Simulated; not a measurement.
# Ti: one atom moved over a plane

Aim: for Ti, map the energy of atom 1 (Ti) over a plane.

Method: DFT PBE, scalar-relativistic, plane waves, PAW.

2 further runs of the same task are left out: 2 set aside as unsound or not needed. Runs told in other sessions of the task aren't counted.

## (1) Starting point

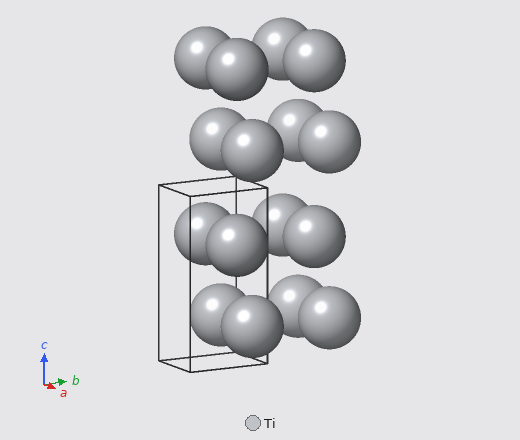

The starting structure, seen slightly off an axis (titanium light grey). 2×2×2 cells are drawn.

Structure file:

```cif
data_structure
_symmetry_space_group_name_H-M 'P 1'
_symmetry_Int_Tables_number 1
_cell_length_a 2.9385
_cell_length_b 2.9385
_cell_length_c 4.6506
_cell_angle_alpha 90.000
_cell_angle_beta 90.000
_cell_angle_gamma 120.000
_cell_volume 34.78
loop_
_atom_site_label
_atom_site_type_symbol
_atom_site_fract_x
_atom_site_fract_y
_atom_site_fract_z
_atom_site_occupancy
Ti1 Ti 0.33333 0.66667 0.25000 1
Ti2 Ti 0.66667 0.33333 0.75000 1
```

It is the result of an earlier relaxation at this level (volume 17.39 Å³/atom; gap on the mesh: none (metal)).

## (2) The reference cell

The reference gives a free energy of -4999.3452 eV, pressure 0.05 GPa, largest force 0.000 eV/Å and gap on the mesh none (metal). It was computed beforehand with the settings of the runs below.

## (3) Next: one atom moved over a plane

Atom 1 (Ti) is moved by p along (0.707, 0.707, 0.000) and q along (0.000, 0.000, 1.000) (Å), all else fixed; its images in the other cells move with it. Points alike by symmetry are run once.

## (4) p = -0.200, q = -0.200

Input file input.yaml:

```yaml
crystal:
  lattice:
    - [2.9384580613, 0.0, 0.0]
    - [-1.4692290306, 2.544779329, 0.0]
    - [0.0, 0.0, 4.6506340146]
  atoms:
    - { symbol: Ti, position: [0.257419024, 0.6110935352, 0.2069951109] }
    - { symbol: Ti, position: [0.6666666667, 0.3333333333, 0.75] }
basis:
  ecutwfc: 420
kpoints:
  mp_grid: { grid: [24, 24, 14] }
hamiltonian:
  xc: pbe
scf:
  occupations: { method: gaussian, width: 0.15 }
output:
  forces: true
  stress: true
  eigenvalues: true
```

Command:

```sh
dft run input.yaml --threads 2 --pin off --max-ram 5120MiB --backend cpu --events-out ev --progress --plain --runs-dir out
```

The log of the run (excerpt; [...] marks lines left out):

```text
Warning: RAYON_NUM_THREADS=2 ignored (pool sized by the plan → 2); use --threads N
[...]
Pseudopotentials: kind: paw
Pseudopotential: Ti, paw, valence charge 12, recommended cutoff 420 eV (normal), Ti.paw
Functional definition: PBE
[...]
Crystal: 2 atoms, lattice volume = 34.776 Å³
Basis set: ecut = 420 eV, 687 PW (Γ), exchange–correlation on 40×40×64 points (8 copies of the dense FFT grid, shifted against one another)
Bands: 16, of which v1, the nominal top of the filled ones, is band 12 counted from 1 (11 counted from 0)
Symmetry: 2 space group operations
Space group: P-1 (ITA 2), of the structure as read, at distance tolerance 3.3e-5 Å
k-points: 4036 of 8064
[...]
SCF iter   1: F=—  HF=-4999.239720 eV  |F-HF|=—  |Δ(HF+E_count)|=         —  Δρ=5.54e-3  dr2=8.19e-3  ethr=1.77e-3  ⟨swp⟩=3.3  Hψ=252609  notcnv=0
[...]
SCF iter   7: F=-4999.238242 eV  HF=-4999.238242 eV  |F-HF|=6.64e-9  |Δ(HF+E_count)|=   1.21e-7  Δρ=3.21e-6  dr2=9.09e-9  ethr=4.17e-10  ⟨swp⟩=5.0  Hψ=255611  notcnv=0
[...]
SCF converged after 7 iterations
Free energy (F): -4999.238242 eV
[...]
E sigma→0 (E₀):  -4999.225827 eV
Entropy (-TS):   -0.024830 eV (-12.415 meV/atom)
Fermi energy:    13.345175 eV
[...]
--- Forces (eV/Å), atoms counted from 1 ---
  atom   1  Ti     0.19207560     0.17872387     0.90407045
  atom   2  Ti    -0.19207560    -0.17872387    -0.90407045
[...]
--- Stress (GPa, compression-positive) ---
        2.786856       2.285659       0.746653
        2.285659      -1.245794       0.585335
        0.746653       0.585335       3.260812
  P = ⅓ Tr σ = 1.6006 GPa (16.006 kbar)
--- Band table (eV; the first three rows and the last of 4036) ---
  k-point 0: bands = ["-43.4612", "-43.2868", "-20.0995", "-19.4480", "-19.3914", "-19.3300", "-19.3127", "-19.2584", "7.2101", "10.6404", "13.6622", "14.0172", "14.1499", "14.3533", "14.3828", "14.8278"]
[...]
```

Wall time 45 s (2 threads of Arm Neoverse V2, shared host); peak memory 2 GiB.

## (5) p = -0.200, q = 0.000

input.yaml: that of step 4 with these lines changed.

```diff
@@ -6,3 +6,3 @@
   atoms:
-    - { symbol: Ti, position: [0.257419024, 0.6110935352, 0.2069951109] }
+    - { symbol: Ti, position: [0.257419024, 0.6110935352, 0.25] }
     - { symbol: Ti, position: [0.6666666667, 0.3333333333, 0.75] }
```

Command:

```sh
dft run input.yaml --threads 2 --pin off --max-ram 5120MiB --backend cpu --events-out ev --progress --plain --runs-dir out
```

The log of the run (excerpt; [...] marks lines left out):

```text
[...]
SCF converged after 6 iterations
Free energy (F): -4999.315786 eV
[...]
E sigma→0 (E₀):  -4999.302085 eV
Entropy (-TS):   -0.027403 eV (-13.701 meV/atom)
Fermi energy:    13.329503 eV
[...]
--- Forces (eV/Å), atoms counted from 1 ---
  atom   1  Ti     0.20899522     0.19127719     0.00000000
  atom   2  Ti    -0.20899522    -0.19127719    -0.00000000
[...]
--- Stress (GPa, compression-positive) ---
        1.366381       1.932255       0.000000
        1.932256      -2.043456      -0.000000
        0.000000      -0.000000       0.357072
  P = ⅓ Tr σ = -0.1067 GPa (-1.067 kbar)
--- Band table (eV; the first three rows and the last of 2320) ---
  k-point 0: bands = ["-43.4475", "-43.3043", "-20.0577", "-19.4365", "-19.3851", "-19.3342", "-19.3204", "-19.2949", "7.1846", "10.6991", "14.0722", "14.0837", "14.1389", "14.2408", "14.5330", "14.7146"]
[...]
```

It took 23 s on 2 threads of Arm Neoverse V2, shared host; peak memory 1.3 GiB.

## (6) Point p = 0.000, q = -0.200

input.yaml: that of step 5 with these lines changed.

```diff
@@ -6,3 +6,3 @@
   atoms:
-    - { symbol: Ti, position: [0.257419024, 0.6110935352, 0.25] }
+    - { symbol: Ti, position: [0.3333333333, 0.6666666667, 0.2069951109] }
     - { symbol: Ti, position: [0.6666666667, 0.3333333333, 0.75] }
```

Command:

```sh
dft run input.yaml --threads 2 --pin off --max-ram 5120MiB --backend cpu --events-out ev --progress --plain --runs-dir out
```

The log of the run (excerpt; [...] marks lines left out):

```text
[...]
SCF converged after 6 iterations
Free energy (F): -4999.264603 eV
[...]
E sigma→0 (E₀):  -4999.253441 eV
Entropy (-TS):   -0.022325 eV (-11.162 meV/atom)
Fermi energy:    13.393085 eV
[...]
--- Forces (eV/Å), atoms counted from 1 ---
  atom   1  Ti    -0.00000000    -0.00000000     0.94130644
  atom   2  Ti     0.00000000     0.00000000    -0.94130644
[...]
--- Stress (GPa, compression-positive) ---
        1.223284       0.000000      -0.000000
        0.000000       1.223284      -0.000000
       -0.000000      -0.000000       3.149921
  P = ⅓ Tr σ = 1.8655 GPa (18.655 kbar)
--- Band table (eV; the first three rows and the last of 776) ---
  k-point 0: bands = ["-43.4667", "-43.2994", "-20.0973", "-19.4265", "-19.4265", "-19.3317", "-19.3005", "-19.3005", "7.2058", "10.6252", "13.7537", "14.0603", "14.0603", "14.4041", "14.4041", "14.8298"]
[...]
```

Wall time 7.9 s (2 threads of Arm Neoverse V2, shared host); peak memory 0.62 GiB.

## (7) p = 0.200, q = -0.200

input.yaml: that of step 6 with these lines changed.

```diff
@@ -6,3 +6,3 @@
   atoms:
-    - { symbol: Ti, position: [0.3333333333, 0.6666666667, 0.2069951109] }
+    - { symbol: Ti, position: [0.4092476427, 0.7222397981, 0.2069951109] }
     - { symbol: Ti, position: [0.6666666667, 0.3333333333, 0.75] }
```

Command:

```sh
dft run input.yaml --threads 2 --pin off --max-ram 5120MiB --backend cpu --events-out ev --progress --plain --runs-dir out
```

The log of the run (excerpt; [...] marks lines left out):

```text
[...]
SCF converged after 7 iterations
Free energy (F): -4999.239380 eV
[...]
E sigma→0 (E₀):  -4999.226583 eV
Entropy (-TS):   -0.025593 eV (-12.797 meV/atom)
Fermi energy:    13.346920 eV
[...]
--- Forces (eV/Å), atoms counted from 1 ---
  atom   1  Ti    -0.16616628    -0.17695952     0.91504455
  atom   2  Ti     0.16616628     0.17695952    -0.91504455
[...]
--- Stress (GPa, compression-positive) ---
       -1.194189      -1.754399      -0.417649
       -1.754399       2.837387      -0.554971
       -0.417649      -0.554971       3.341800
  P = ⅓ Tr σ = 1.6617 GPa (16.617 kbar)
--- Band table (eV; the first three rows and the last of 4036) ---
  k-point 0: bands = ["-43.4586", "-43.2857", "-20.0938", "-19.4528", "-19.3844", "-19.3295", "-19.3000", "-19.2675", "7.2093", "10.6337", "13.6591", "13.9882", "14.1824", "14.3406", "14.3690", "14.9084"]
[...]
```

Wall time 44 s (2 threads of Arm Neoverse V2, shared host); peak memory 2 GiB.

## (8) Point p = 0.200, q = 0.000

input.yaml: that of step 7 with these lines changed.

```diff
@@ -6,3 +6,3 @@
   atoms:
-    - { symbol: Ti, position: [0.4092476427, 0.7222397981, 0.2069951109] }
+    - { symbol: Ti, position: [0.4092476427, 0.7222397981, 0.25] }
     - { symbol: Ti, position: [0.6666666667, 0.3333333333, 0.75] }
```

Command:

```sh
dft run input.yaml --threads 2 --pin off --max-ram 5120MiB --backend cpu --events-out ev --progress --plain --runs-dir out
```

The log of the run (excerpt; [...] marks lines left out):

```text
[...]
SCF converged after 6 iterations
Free energy (F): -4999.317490 eV
[...]
E sigma→0 (E₀):  -4999.303892 eV
Entropy (-TS):   -0.027197 eV (-13.599 meV/atom)
Fermi energy:    13.330857 eV
[...]
--- Forces (eV/Å), atoms counted from 1 ---
  atom   1  Ti    -0.17635084    -0.19477401    -0.00000000
  atom   2  Ti     0.17635084     0.19477401     0.00000000
[...]
--- Stress (GPa, compression-positive) ---
       -1.967928      -1.483642      -0.000000
       -1.483642       1.441389       0.000000
       -0.000000       0.000000       0.330769
  P = ⅓ Tr σ = -0.0653 GPa (-0.653 kbar)
--- Band table (eV; the first three rows and the last of 2320) ---
  k-point 0: bands = ["-43.4454", "-43.3033", "-20.0537", "-19.4379", "-19.3811", "-19.3321", "-19.3220", "-19.2920", "7.1839", "10.6926", "14.0285", "14.0587", "14.1377", "14.2668", "14.6652", "14.6800"]
[...]
```

Run time: 31 s. Hardware: 2 threads of Arm Neoverse V2, shared host; peak memory 1.3 GiB.

## (9) p = -0.200, q = -0.100

input.yaml: that of step 8 with these lines changed.

```diff
@@ -6,3 +6,3 @@
   atoms:
-    - { symbol: Ti, position: [0.4092476427, 0.7222397981, 0.25] }
+    - { symbol: Ti, position: [0.257419024, 0.6110935352, 0.2284975555] }
     - { symbol: Ti, position: [0.6666666667, 0.3333333333, 0.75] }
```

Command:

```sh
dft run input.yaml --threads 2 --pin off --max-ram 5120MiB --backend cpu --events-out ev --progress --plain --runs-dir out
```

The log of the run (excerpt; [...] marks lines left out):

```text
Warning: RAYON_NUM_THREADS=2 ignored (pool sized by the plan → 2); use --threads N
[...]
[... 3 set-up lines as earlier in the session ...]
[...]
Crystal: 2 atoms, lattice volume = 34.776 Å³
Basis set: ecut = 420 eV, 687 PW (Γ), exchange–correlation on 40×40×64 points (8 copies of the dense FFT grid, shifted against one another)
Bands: 16, of which v1, the nominal top of the filled ones, is band 12 counted from 1 (11 counted from 0)
[... 2 set-up lines as earlier in the session ...]
k-points: 4036 of 8064
[...]
SCF iter   1: F=—  HF=-4999.300144 eV  |F-HF|=—  |Δ(HF+E_count)|=         —  Δρ=4.60e-3  dr2=4.23e-3  ethr=1.77e-3  ⟨swp⟩=3.3  Hψ=251435  notcnv=0
[...]
SCF iter   7: F=-4999.299604 eV  HF=-4999.299604 eV  |F-HF|=1.01e-8  |Δ(HF+E_count)|=   1.64e-7  Δρ=3.55e-6  dr2=1.29e-8  ethr=4.17e-10  ⟨swp⟩=2.9  Hψ=220495  notcnv=0
[...]
SCF converged after 7 iterations
Free energy (F): -4999.299604 eV
[...]
E sigma→0 (E₀):  -4999.286500 eV
Entropy (-TS):   -0.026208 eV (-13.104 meV/atom)
Fermi energy:    13.335153 eV
[...]
--- Forces (eV/Å), atoms counted from 1 ---
  atom   1  Ti     0.20634597     0.18823987     0.35466795
  atom   2  Ti    -0.20634597    -0.18823987    -0.35466795
[...]
--- Stress (GPa, compression-positive) ---
        1.703314       2.038131       0.487873
        2.038131      -1.894061       0.362063
        0.487873       0.362063       1.120178
  P = ⅓ Tr σ = 0.3098 GPa (3.098 kbar)
--- Band table (eV; the first three rows and the last of 4036) ---
  k-point 0: bands = ["-43.4522", "-43.3014", "-20.0699", "-19.4402", "-19.3879", "-19.3345", "-19.3204", "-19.2864", "7.1910", "10.6838", "13.8690", "14.0666", "14.2173", "14.3312", "14.4913", "14.6821"]
[...]
```

Wall time 44 s (2 threads of Arm Neoverse V2, shared host); peak memory 2 GiB.

## (10) p = -0.100, q = -0.200

input.yaml: that of step 9 with these lines changed.

```diff
@@ -6,3 +6,3 @@
   atoms:
-    - { symbol: Ti, position: [0.257419024, 0.6110935352, 0.2284975555] }
+    - { symbol: Ti, position: [0.2953761786, 0.6388801009, 0.2069951109] }
     - { symbol: Ti, position: [0.6666666667, 0.3333333333, 0.75] }
```

Command:

```sh
dft run input.yaml --threads 2 --pin off --max-ram 5120MiB --backend cpu --events-out ev --progress --plain --runs-dir out
```

The log of the run (excerpt; [...] marks lines left out):

```text
Warning: RAYON_NUM_THREADS=2 ignored (pool sized by the plan → 2); use --threads N
[...]
[... 3 set-up lines as earlier in the session ...]
[...]
Crystal: 2 atoms, lattice volume = 34.776 Å³
Basis set: ecut = 420 eV, 687 PW (Γ), exchange–correlation on 40×40×64 points (8 copies of the dense FFT grid, shifted against one another)
Bands: 16, of which v1, the nominal top of the filled ones, is band 12 counted from 1 (11 counted from 0)
[... 2 set-up lines as earlier in the session ...]
k-points: 4036 of 8064
[...]
SCF iter   1: F=—  HF=-4999.260536 eV  |F-HF|=—  |Δ(HF+E_count)|=         —  Δρ=6.40e-3  dr2=1.15e-2  ethr=1.77e-3  ⟨swp⟩=3.3  Hψ=251432  notcnv=0
[...]
SCF iter   7: F=-4999.257995 eV  HF=-4999.257995 eV  |F-HF|=3.98e-10  |Δ(HF+E_count)|=   2.58e-9  Δρ=1.65e-6  dr2=1.15e-9  ethr=4.17e-10  ⟨swp⟩=4.0  Hψ=191031  notcnv=0
[...]
SCF converged after 7 iterations
Free energy (F): -4999.257995 eV
[...]
E sigma→0 (E₀):  -4999.246400 eV
Entropy (-TS):   -0.023190 eV (-11.595 meV/atom)
Fermi energy:    13.380083 eV
[...]
--- Forces (eV/Å), atoms counted from 1 ---
  atom   1  Ti     0.09456621     0.09216944     0.92976544
  atom   2  Ti    -0.09456621    -0.09216944    -0.92976544
[...]
--- Stress (GPa, compression-positive) ---
        2.190652       1.147420       0.285923
        1.147420       0.030963       0.256198
        0.285922       0.256198       3.177461
  P = ⅓ Tr σ = 1.7997 GPa (17.997 kbar)
--- Band table (eV; the first three rows and the last of 4036) ---
  k-point 0: bands = ["-43.4649", "-43.2959", "-20.0970", "-19.4400", "-19.4092", "-19.3263", "-19.3138", "-19.2835", "7.2068", "10.6286", "13.7301", "14.0300", "14.1027", "14.3869", "14.3962", "14.8425"]
[...]
```

Run time: 42 s. Hardware: 2 threads of Arm Neoverse V2, shared host; peak memory 2 GiB.

(Part 1 of 2 ends here.)
